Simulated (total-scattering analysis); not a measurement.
# Liquid Pd: a peak for each shell of neighbours

Liquid Pd at 1640 K, in a periodic box of 800 atoms; classical molecular dynamics, EAM universal-3 functions (Foiles, Baskes and Daw, Phys. Rev. B 33, 7983 (1986)). The density is 10.86 g/cm³. All curves are averages over 8.0 ps. How it was made: 800 atoms placed at random at 10.5 g/cm³, melted at 2470 K for 8 ps, cooled at 100 K/ps. This is an undercooled liquid, since Pd melts at about 1828 K.

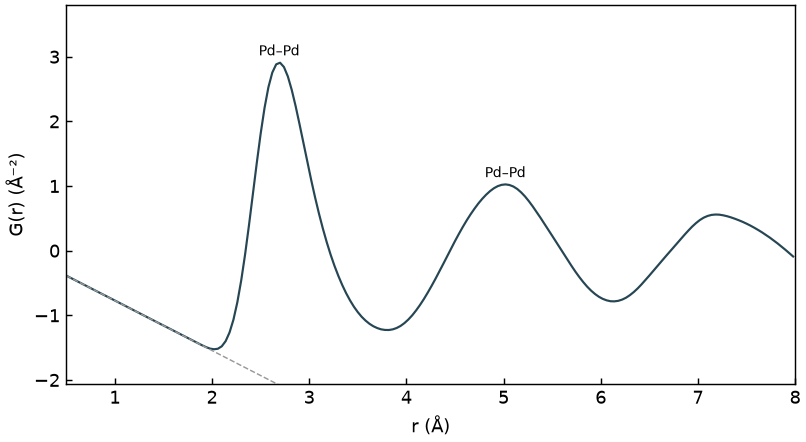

The first peak marks the nearest neighbours, whose g(r) is highest at 2.66 Å; up to the first minimum of g(r), at 3.76 Å, there are 13.1 of them. g(r) is still 0.6 there, so the count depends on where the shell is taken to end. Further peaks are lower, because the order fades with distance. At small r no two atoms meet, and G(r) follows −4πρ₀r (dashed) with ρ₀ = 0.0615 atoms per Å³. Measured curves are checked by that slope. The curve includes the broadening of a measurement up to Q = 18 Å⁻¹ with a Lorch window.

Unless a measurement is named, the values are calculated.

Cost of the run (LAMMPS, dynamics of 35439 steps in all, Pd, 800 atoms): 32 s of wall time on 1 thread of Arm Neoverse V1, shared host.
